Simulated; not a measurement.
# The crystal structure of TlSbTe₂

TlSbTe₂, trigonal, space group R3̄m (No. 166), a = 4.498 Å and c = 23.845 Å. This is the relaxed structure, by PBE.

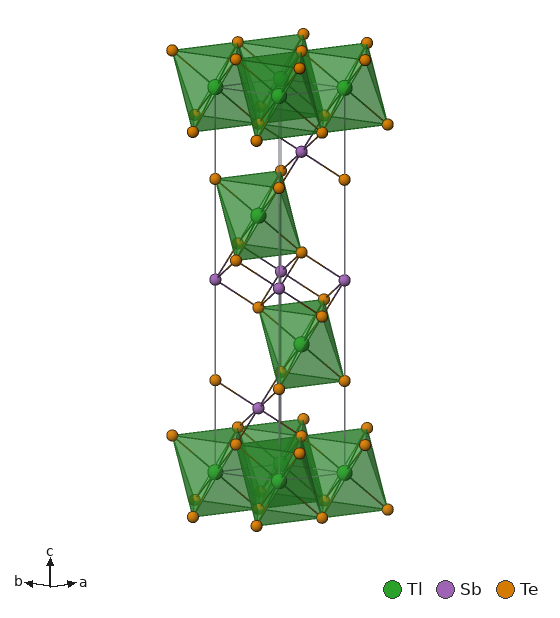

The Tl atoms sit inside the shaded polyhedra. Thin lines mark the conventional cell. Atoms beyond the cell are drawn where they complete the neighbours of those inside.

Each Tl has six Te neighbours, 3.44 Å away, at the corners of a distorted octahedron. The TlTe₆ octahedra share edges with one another. Each Sb is bound to six Te. Each Te is bound to three Sb and three Tl. Taken together, the bonds run through the whole crystal in three dimensions.

With 3 formula units in a cell of 417.9 Å³ the density is 6.93 g/cm³.

The run (cell relaxation, PBE, TlSbTe2, 4 atoms, k-mesh 9×9×9, cutoff 420 eV) took 48 s on 4 threads of Arm Neoverse V1, shared host.
